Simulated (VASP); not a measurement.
# TaMn: a series over U, part 3 of 4

Aim: follow the moments and the gap of TaMn as U grows. The cell is invented: it takes the structure of a Materials Project entry for VCr (space group 65 there), with all of its atoms replaced by other elements, volume scaled by an estimate. It may not be a known or stable phase.

VASP 6.6.1, plane waves and PAW; the level of theory is named at each step.

Still holding for the runs below: The magnetic state follows from one typed start and may not be the lowest. The k-mesh is coarse for a metal.

So far, largest spin moment in the PAW sphere (μB): step 2 (relax in the ferromagnetic state) 0.721; step 3 (series over U, start order fm, U 0) 0.548; step 4 (series over U, start order AFM, U 0) 0.403.

## (5) Series over U, start order fm, U 3

This step: PBE, DFT+U (Mn d 3 eV), spin-polarised from a ferromagnetic start; plane waves and PAW (Ta, Mn); invented cell (VASP 6.6.1).

INCAR

```
SYSTEM = TaMn
PREC = Accurate
ENCUT = 350
EDIFF = 1E-06
NELM = 150
ISMEAR = 1
SIGMA = 0.1
LREAL = .FALSE.
ALGO = Normal
GGA = PE
NBANDS = 20
ISPIN = 2
MAGMOM = 0 0 4 4
LDAU = .TRUE.
LDAUTYPE = 2
LDAUL = -1 2
LDAUU = 0 3
LDAUJ = 0 0
LDAUPRINT = 1
LASPH = .TRUE.
LMAXMIX = 4
LORBIT = 11
LWAVE = .FALSE.
LCHARG = .FALSE.
AMIX = 0.2
BMIX = 1E-04
AMIX_MAG = 0.8
BMIX_MAG = 1E-04
NEDOS = 1200
```

POSCAR

```
TaMn
1.0
    1.5803998169     -2.2971203963      0.0000000000
    1.5803998169      2.2971203963      0.0000000000
    0.0000000000      0.0000000000      8.0113817428
Ta Mn
2 2
Direct
    0.5000000000      0.5000000000      0.2500000000
    0.5000000000      0.5000000000      0.7500000000
    0.0000000000      0.0000000000      0.0000000000
    0.0000000000      0.0000000000      0.5000000000
```

KPOINTS

```
Automatic mesh
0
Gamma
7 7 2
0 0 0
```

The projector-augmented-wave data sets are Ta and Mn (PBE family, release 64).

Run with:

```console
$ mpirun -np 1 vasp_std
```

Output:

```text
[... set-up lines as in an earlier step ...]
 entering main loop
       N       E                     dE             d eps       ncg     rms          rms(c)
DAV:   1     0.124350258618E+03    0.12435E+03   -0.77385E+03  2616   0.928E+02
DAV:   2    -0.249961574064E+02   -0.14935E+03   -0.14085E+03  2568   0.253E+02
DAV:   3    -0.382797055509E+02   -0.13284E+02   -0.11928E+02  4040   0.757E+01
DAV:   4    -0.388600875325E+02   -0.58038E+00   -0.56587E+00  4116   0.166E+01
[...]
DAV:  19    -0.357293293415E+02   -0.12744E-05   -0.21973E-06  2368   0.127E-02    0.492E-03
DAV:  20    -0.357293306122E+02   -0.12707E-05   -0.61432E-06  3008   0.197E-02    0.236E-03
DAV:  21    -0.357293312642E+02   -0.65198E-06   -0.17437E-06  2212   0.100E-02
   1 F= -.35729331E+02 E0= -.35729490E+02  d E =0.475482E-03  mag=     5.2782
```

The job ended after 92 s (1 MPI rank of AMD EPYC 7R43, shared host; peak memory 0.14 GiB).

OUTCAR, selected parts (step 5):

```text
  Total       10.3505193      3.4899479     11.5018852      0.0000000      0.0000000      0.0000000
  in kB      285.0916993     96.1261118    316.8045858      0.0000000      0.0000000      0.0000000
  external PRESSURE =     232.6741323 kB  Pullay stress =       0.0000000 kB

 POSITION                                       TOTAL-FORCE (eV/Angst)
 -----------------------------------------------------------------------------------
      1.58040      0.00000      2.00285        -0.000000     -0.000000     -0.000000
      1.58040      0.00000      6.00854         0.000000     -0.000000      0.000000
      0.00000      0.00000      0.00000         0.000000     -0.000000      0.000000
      0.00000      0.00000      4.00569        -0.000000      0.000000      0.000000
 -----------------------------------------------------------------------------------
    total drift:                                0.000000      0.000000      0.000000

  FREE ENERGIE OF THE ION-ELECTRON SYSTEM (eV)
  ---------------------------------------------------
  free  energy   TOTEN  =       -35.7293312642 eV

  energy  without entropy=      -35.7298067464  energy(sigma->0) =      -35.72948976

 magnetization (x)
# of ion       s       p       d       tot
------------------------------------------
    1       -0.039  -0.081  -0.591  -0.711
    2       -0.039  -0.081  -0.591  -0.711
    3        0.020  -0.001   3.247   3.266
    4        0.020  -0.001   3.247   3.266
--------------------------------------------------
tot         -0.038  -0.163   5.311   5.109

[... 2 parts as in an earlier step ...]

[... 1 further part left out ...]
[key lines of the parts left out:]
E-fermi :   6.5602
```

A U on the itinerant d states of such a compound is hard to justify; it moves the bands at the Fermi level and favours large moments.

Energy at zero smearing: -35.72949 eV.

## (6) Series over U, start order AFM, U 3

This step: PBE, DFT+U (Mn d 3 eV), spin-polarised from an antiferromagnetic start; plane waves and PAW (Ta, Mn); invented cell (VASP 6.6.1).

INCAR: that of step 5 with these lines changed.

```diff
@@ -10,5 +10,5 @@
 GGA = PE
-NBANDS = 20
+NBANDS = 28
 ISPIN = 2
-MAGMOM = 0 0 4 4
+MAGMOM = 0 0 4 -4
 LDAU = .TRUE.
```

POSCAR is that of step 5.

KPOINTS is that of step 5.

Run with:

```console
$ mpirun -np 1 vasp_std
```

Output:

```text
[... set-up lines as in an earlier step ...]
 entering main loop
       N       E                     dE             d eps       ncg     rms          rms(c)
DAV:   1     0.112423414075E+03    0.11242E+03   -0.73179E+03  3728   0.646E+02
DAV:   2    -0.289109042776E+02   -0.14133E+03   -0.12753E+03  3692   0.179E+02
DAV:   3    -0.386114546682E+02   -0.97006E+01   -0.89695E+01  4808   0.572E+01
DAV:   4    -0.389296656502E+02   -0.31821E+00   -0.31625E+00  4840   0.101E+01
[...]
DAV:  18    -0.357520324669E+02   -0.24485E-05   -0.10129E-05  5036   0.235E-02    0.674E-03
DAV:  19    -0.357520342376E+02   -0.17707E-05   -0.62098E-06  2940   0.110E-02    0.262E-03
DAV:  20    -0.357520348294E+02   -0.59176E-06   -0.16775E-06  2900   0.811E-03
   1 F= -.35752035E+02 E0= -.35752182E+02  d E =0.440976E-03  mag=     0.0000
```

Run time: 2 min. Hardware: 1 MPI rank; peak memory 0.15 GiB.

OUTCAR, selected parts (step 6):

```text
  Total       10.9190872      1.3264829     11.3932875      0.0000000      0.0000000      0.0000000
  in kB      300.7521662     36.5362596    313.8134031      0.0000000      0.0000000      0.0000000
  external PRESSURE =     217.0339430 kB  Pullay stress =       0.0000000 kB

 POSITION                                       TOTAL-FORCE (eV/Angst)
 -----------------------------------------------------------------------------------
      1.58040      0.00000      2.00285        -0.000000     -0.000000     -0.000000
      1.58040      0.00000      6.00854         0.000000     -0.000000      0.000000
      0.00000      0.00000      0.00000        -0.000000      0.000000      0.000000
      0.00000      0.00000      4.00569        -0.000000      0.000000      0.000000
 -----------------------------------------------------------------------------------
    total drift:                                0.000000      0.000000      0.000000

  FREE ENERGIE OF THE ION-ELECTRON SYSTEM (eV)
  ---------------------------------------------------
  free  energy   TOTEN  =       -35.7520348294 eV

  energy  without entropy=      -35.7524758053  energy(sigma->0) =      -35.75218182

 magnetization (x)
# of ion       s       p       d       tot
------------------------------------------
    1        0.000   0.000   0.000   0.000
    2        0.000   0.000   0.000   0.000
    3        0.015  -0.013   3.129   3.131
    4       -0.015   0.013  -3.129  -3.131
--------------------------------------------------
tot          0.000   0.000   0.000   0.000

[... 2 parts as in an earlier step ...]

[... 1 further part left out ...]
[key lines of the parts left out:]
E-fermi :   6.4148
```

Spin moment in the PAW sphere by atom:

```
atom  spin moment in the PAW sphere (μB)
 Ta1                                0.00
 Ta2                                0.00
 Mn3                                3.13
 Mn4                               -3.13
```

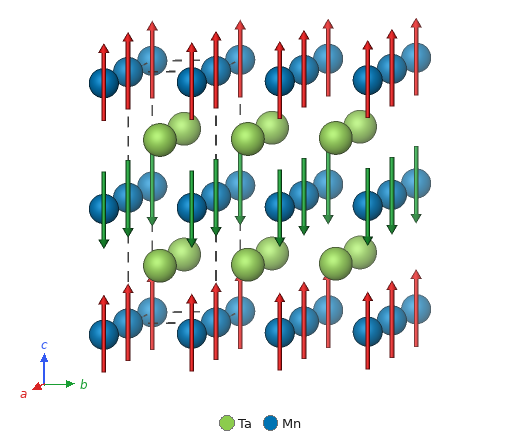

Spin moment in the PAW sphere as arrows, the longest 3.13 μB. Up and down stand for the sign. Arrows give size and sign along the axis of quantisation, drawn up and down the page. The two directions have two colours. 2×3×1 cells are drawn. Some periodic images of atoms are drawn too.

Energy at zero smearing: -35.75218 eV.

## (7) Series over U, start order fm, U 4

This step: PBE, DFT+U (Mn d 4 eV), spin-polarised from a ferromagnetic start; plane waves and PAW (Ta, Mn); invented cell (VASP 6.6.1).

INCAR: that of step 6 with these lines changed.

```diff
@@ -10,10 +10,10 @@
 GGA = PE
-NBANDS = 28
+NBANDS = 20
 ISPIN = 2
-MAGMOM = 0 0 4 -4
+MAGMOM = 0 0 4 4
 LDAU = .TRUE.
-LDAUTYPE = 2
+LDAUTYPE = 1
 LDAUL = -1 2
-LDAUU = 0 3
-LDAUJ = 0 0
+LDAUU = 0 4
+LDAUJ = 0 0.5
 LDAUPRINT = 1
```

POSCAR is that of step 6.

KPOINTS is that of step 6.

Run with:

```console
$ mpirun -np 1 vasp_std
```

Output:

```text
[... set-up lines as in an earlier step ...]
 entering main loop
       N       E                     dE             d eps       ncg     rms          rms(c)
DAV:   1     0.125245385698E+03    0.12525E+03   -0.77465E+03  2616   0.928E+02
DAV:   2    -0.241571464218E+02   -0.14940E+03   -0.14091E+03  2568   0.252E+02
DAV:   3    -0.374350284554E+02   -0.13278E+02   -0.11868E+02  4024   0.760E+01
DAV:   4    -0.380177100035E+02   -0.58268E+00   -0.56736E+00  4072   0.166E+01
[...]
DAV:  17    -0.350561226174E+02   -0.28049E-05   -0.44194E-06  3084   0.212E-02    0.796E-03
DAV:  18    -0.350561238969E+02   -0.12794E-05   -0.40182E-06  2660   0.148E-02    0.362E-03
DAV:  19    -0.350561239063E+02   -0.93971E-08   -0.79375E-07  1864   0.109E-02
   1 F= -.35056124E+02 E0= -.35055964E+02  d E =-.479248E-03  mag=     5.6178
```

It took 88 s on 1 MPI rank; peak memory 0.14 GiB.

From OUTCAR (step 7):

```text
  Total       11.6442874      3.9106371     13.7351213      0.0000000      0.0000000      0.0000000
  in kB      320.7268708    107.7134522    378.3161938      0.0000000      0.0000000      0.0000000
  external PRESSURE =     268.9188389 kB  Pullay stress =       0.0000000 kB

 POSITION                                       TOTAL-FORCE (eV/Angst)
 -----------------------------------------------------------------------------------
      1.58040      0.00000      2.00285        -0.000000      0.000000      0.000000
      1.58040      0.00000      6.00854         0.000000      0.000000      0.000000
      0.00000      0.00000      0.00000         0.000000     -0.000000     -0.000000
      0.00000      0.00000      4.00569        -0.000000      0.000000     -0.000000
 -----------------------------------------------------------------------------------
    total drift:                                0.000000      0.000000      0.000000

  FREE ENERGIE OF THE ION-ELECTRON SYSTEM (eV)
  ---------------------------------------------------
  free  energy   TOTEN  =       -35.0561239063 eV

  energy  without entropy=      -35.0556446583  energy(sigma->0) =      -35.05596416

 magnetization (x)
# of ion       s       p       d       tot
------------------------------------------
    1       -0.041  -0.090  -0.599  -0.730
    2       -0.041  -0.090  -0.599  -0.730
    3        0.025  -0.004   3.442   3.463
    4        0.025  -0.004   3.442   3.463
--------------------------------------------------
tot         -0.031  -0.187   5.684   5.466

[... 2 parts as in an earlier step ...]

[... 1 further part left out ...]
[key lines of the parts left out:]
E-fermi :   6.5796
```

Energy at zero smearing: -35.05596 eV.

The run ends at a pressure of 26.89 GPa.

## (8) Series over U, start order AFM, U 4

This step: PBE, DFT+U (Mn d 4 eV), spin-polarised from an antiferromagnetic start; plane waves and PAW (Ta, Mn); invented cell (VASP 6.6.1).

INCAR: that of step 7 with these lines changed.

```diff
@@ -12,3 +12,3 @@
 ISPIN = 2
-MAGMOM = 0 0 4 4
+MAGMOM = 0 0 4 -4
 LDAU = .TRUE.
```

POSCAR is that of step 7.

KPOINTS is that of step 7.

Run with:

```console
$ mpirun -np 1 vasp_std
```

Output:

```text
[... set-up lines as in an earlier step ...]
 entering main loop
       N       E                     dE             d eps       ncg     rms          rms(c)
DAV:   1     0.125481297845E+03    0.12548E+03   -0.77407E+03  2624   0.908E+02
DAV:   2    -0.239846124998E+02   -0.14947E+03   -0.14285E+03  2568   0.256E+02
DAV:   3    -0.375485051970E+02   -0.13564E+02   -0.12641E+02  4084   0.787E+01
DAV:   4    -0.380974994115E+02   -0.54899E+00   -0.54071E+00  4140   0.170E+01
[...]
DAV:  98    -0.350680436242E+02   -0.11550E-04   -0.13472E-04  4328   0.905E-02    0.163E-02
DAV:  99    -0.350680441772E+02   -0.55299E-06   -0.40958E-05  3960   0.521E-02    0.132E-02
DAV: 100    -0.350680439122E+02    0.26507E-06   -0.33217E-06  2576   0.174E-02
   1 F= -.35068044E+02 E0= -.35068818E+02  d E =0.232327E-02  mag=     0.0000
```

Run time: 7.6 min. Hardware: 1 MPI rank; peak memory 0.15 GiB.

Parts of OUTCAR (step 8):

```text
  Total       11.6548028      1.6804224     12.7318165     -0.0000000      0.0000000      0.0000000
  in kB      321.0165042     46.2850670    350.6814561     -0.0000000      0.0000000      0.0000000
  external PRESSURE =     239.3276758 kB  Pullay stress =       0.0000000 kB

 POSITION                                       TOTAL-FORCE (eV/Angst)
 -----------------------------------------------------------------------------------
      1.58040      0.00000      2.00285         0.000000     -0.000000      0.000000
      1.58040      0.00000      6.00854         0.000000     -0.000000     -0.000000
      0.00000      0.00000      0.00000         0.000000      0.000000      0.000000
      0.00000      0.00000      4.00569         0.000000      0.000000      0.000000
 -----------------------------------------------------------------------------------
    total drift:                               -0.000000      0.000000      0.000000

  FREE ENERGIE OF THE ION-ELECTRON SYSTEM (eV)
  ---------------------------------------------------
  free  energy   TOTEN  =       -35.0680439122 eV

  energy  without entropy=      -35.0703671843  energy(sigma->0) =      -35.06881834

 magnetization (x)
# of ion       s       p       d       tot
------------------------------------------
    1        0.000   0.000   0.000   0.000
    2        0.000   0.000   0.000   0.000
    3        0.017  -0.014   3.260   3.263
    4       -0.017   0.014  -3.260  -3.263
--------------------------------------------------
tot          0.000   0.000   0.000   0.000

[... 2 parts as in an earlier step ...]

[... 1 further part left out ...]
[key lines of the parts left out:]
E-fermi :   6.4514
```

Spin moment in the PAW sphere by atom:

```
atom  spin moment in the PAW sphere (μB)
 Ta1                                0.00
 Ta2                                0.00
 Mn3                                3.26
 Mn4                               -3.26
```

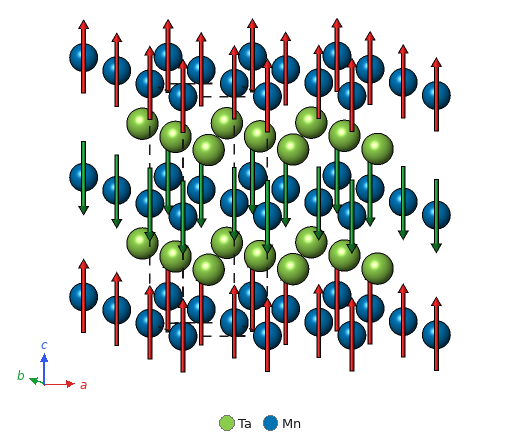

Spin moment in the PAW sphere as arrows, the longest 3.26 μB. Up and down stand for the sign. Arrows give size and sign along the axis of quantisation, drawn up and down the page. The two directions have two colours. 3×3×1 cells are drawn. Some periodic images of atoms are drawn too.

Energy at zero smearing: -35.06882 eV.

## (9) Series over U, start order fm, U 5

This step: PBE, DFT+U (Mn d 5 eV), spin-polarised from a ferromagnetic start; plane waves and PAW (Ta, Mn); invented cell (VASP 6.6.1).

INCAR: that of step 8 with these lines changed.

```diff
@@ -12,8 +12,8 @@
 ISPIN = 2
-MAGMOM = 0 0 4 -4
+MAGMOM = 0 0 4 4
 LDAU = .TRUE.
-LDAUTYPE = 1
+LDAUTYPE = 2
 LDAUL = -1 2
-LDAUU = 0 4
-LDAUJ = 0 0.5
+LDAUU = 0 5
+LDAUJ = 0 0
 LDAUPRINT = 1
```

POSCAR is that of step 8.

KPOINTS is that of step 8.

Run with:

```console
$ mpirun -np 1 vasp_std
```

Output:

```text
[... set-up lines as in an earlier step ...]
 entering main loop
       N       E                     dE             d eps       ncg     rms          rms(c)
DAV:   1     0.127629028023E+03    0.12763E+03   -0.77744E+03  2624   0.930E+02
DAV:   2    -0.217526013545E+02   -0.14938E+03   -0.14095E+03  2564   0.251E+02
DAV:   3    -0.350880978118E+02   -0.13335E+02   -0.11903E+02  3944   0.772E+01
DAV:   4    -0.356932864613E+02   -0.60519E+00   -0.59090E+00  4100   0.172E+01
[...]
DAV:  16    -0.332971250953E+02   -0.31712E-04   -0.34320E-05  3976   0.446E-02    0.158E-02
DAV:  17    -0.332971330082E+02   -0.79129E-05   -0.10057E-05  3988   0.327E-02    0.109E-02
DAV:  18    -0.332971339113E+02   -0.90309E-06   -0.29912E-06  2568   0.256E-02
   1 F= -.33297134E+02 E0= -.33296470E+02  d E =-.199078E-02  mag=     6.1426
```

Elapsed: 84 s, on 1 MPI rank; peak memory 0.14 GiB.

OUTCAR, selected parts (step 9):

```text
  Total       14.0399994      4.7138432     17.8859690      0.0000000      0.0000000      0.0000000
  in kB      386.7136660    129.8367274    492.6459376      0.0000000      0.0000000      0.0000000
  external PRESSURE =     336.3987770 kB  Pullay stress =       0.0000000 kB

 POSITION                                       TOTAL-FORCE (eV/Angst)
 -----------------------------------------------------------------------------------
      1.58040      0.00000      2.00285        -0.000000     -0.000000      0.000000
      1.58040      0.00000      6.00854         0.000000     -0.000000      0.000000
      0.00000      0.00000      0.00000         0.000000      0.000000      0.000000
      0.00000      0.00000      4.00569        -0.000000      0.000000     -0.000000
 -----------------------------------------------------------------------------------
    total drift:                                0.000000      0.000000      0.000000

  FREE ENERGIE OF THE ION-ELECTRON SYSTEM (eV)
  ---------------------------------------------------
  free  energy   TOTEN  =       -33.2971339113 eV

  energy  without entropy=      -33.2951431277  energy(sigma->0) =      -33.29647032

 magnetization (x)
# of ion       s       p       d       tot
------------------------------------------
    1       -0.048  -0.108  -0.612  -0.769
    2       -0.048  -0.108  -0.612  -0.769
    3        0.027  -0.006   3.768   3.789
    4        0.027  -0.006   3.768   3.789
--------------------------------------------------
tot         -0.042  -0.229   6.311   6.040

[... 2 parts as in an earlier step ...]

[... 1 further part left out ...]
[key lines of the parts left out:]
E-fermi :   6.7466
```

Spin moment in the PAW sphere by atom:

```
atom  spin moment in the PAW sphere (μB)
 Ta1                               -0.77
 Ta2                               -0.77
 Mn3                                3.79
 Mn4                                3.79
```

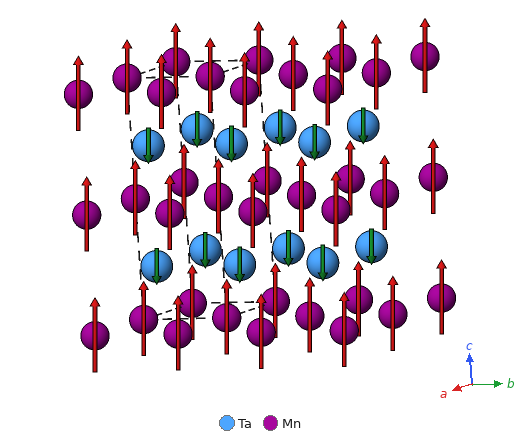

Spin moment in the PAW sphere as arrows, the longest 3.79 μB. Up and down stand for the sign. Arrows give size and sign along the axis of quantisation, drawn up and down the page. Each arrow also spans its atom, so small moments look longer than they are. The two directions have two colours. 2×3×1 cells are drawn. Some periodic images of atoms are drawn too.

Energy at zero smearing: -33.29647 eV.

## (10) Series over U, start order AFM, U 5

This step: PBE, DFT+U (Mn d 5 eV), spin-polarised from an antiferromagnetic start; plane waves and PAW (Ta, Mn); invented cell (VASP 6.6.1).

INCAR: that of step 9 with these lines changed.

```diff
@@ -10,5 +10,5 @@
 GGA = PE
-NBANDS = 20
+NBANDS = 28
 ISPIN = 2
-MAGMOM = 0 0 4 4
+MAGMOM = 0 0 4 -4
 LDAU = .TRUE.
```

POSCAR is that of step 9.

KPOINTS is that of step 9.

Run with:

```console
$ mpirun -np 1 vasp_std
```

Output:

```text
[... set-up lines as in an earlier step ...]
 entering main loop
       N       E                     dE             d eps       ncg     rms          rms(c)
DAV:   1     0.117139207952E+03    0.11714E+03   -0.73384E+03  3728   0.647E+02
DAV:   2    -0.254328298617E+02   -0.14257E+03   -0.12906E+03  3700   0.180E+02
DAV:   3    -0.354966917578E+02   -0.10064E+02   -0.94042E+01  4824   0.599E+01
DAV:   4    -0.358123583360E+02   -0.31567E+00   -0.31349E+00  4724   0.102E+01
[...]
DAV:  16    -0.333128050003E+02   -0.14152E-05   -0.48705E-06  4944   0.276E-02    0.697E-03
DAV:  17    -0.333128066670E+02   -0.16667E-05   -0.70804E-07  2460   0.810E-03    0.345E-03
DAV:  18    -0.333128060123E+02    0.65468E-06   -0.29110E-07  2328   0.600E-03
   1 F= -.33312806E+02 E0= -.33311275E+02  d E =-.459447E-02  mag=     0.0000
```

It took 1.8 min on 1 MPI rank; peak memory 0.15 GiB.

From OUTCAR (step 10):

```text
  Total       16.1265467      4.2641560     17.5562481      0.0000000      0.0000000      0.0000000
  in kB      444.1849191    117.4506751    483.5641989      0.0000000      0.0000000      0.0000000
  external PRESSURE =     348.3999310 kB  Pullay stress =       0.0000000 kB

 POSITION                                       TOTAL-FORCE (eV/Angst)
 -----------------------------------------------------------------------------------
      1.58040      0.00000      2.00285         0.000000     -0.000000      0.000000
      1.58040      0.00000      6.00854        -0.000000     -0.000000     -0.000000
      0.00000      0.00000      0.00000        -0.000000     -0.000000     -0.000000
      0.00000      0.00000      4.00569         0.000000      0.000000     -0.000000
 -----------------------------------------------------------------------------------
    total drift:                                0.000000      0.000000      0.000000

  FREE ENERGIE OF THE ION-ELECTRON SYSTEM (eV)
  ---------------------------------------------------
  free  energy   TOTEN  =       -33.3128060123 eV

  energy  without entropy=      -33.3082115449  energy(sigma->0) =      -33.31127452

 magnetization (x)
# of ion       s       p       d       tot
------------------------------------------
    1        0.000   0.000   0.000   0.000
    2        0.000   0.000   0.000   0.000
    3        0.029   0.007   3.836   3.872
    4       -0.029  -0.007  -3.836  -3.872
--------------------------------------------------
tot          0.000   0.000   0.000   0.000

[... 2 parts as in an earlier step ...]

[... 1 further part left out ...]
[key lines of the parts left out:]
E-fermi :   6.7854
```

Energy at zero smearing: -33.31127 eV.

The run ends at a pressure of 34.84 GPa.

(Continued in part 4 of 4.)

[Lines on the potential files, build, host, timing and source positions are cut from VASP's logs without a mark.]

[Logs are printed without paths, hosts, clocks, repeated set-up lines and the standing remarks that a program may print on its own settings, such as how far it seeks lower states.]

[Hosts, paths, dates, database ids (printed as entryN), source tags and the programs' standing remarks are cut or masked in the printed files.]

[Runs that stopped without an error message from VASP are left out.]

[In band tables of VASP the shares of atoms and orbitals are scaled to a sum of 1 inside the atoms' spheres.]
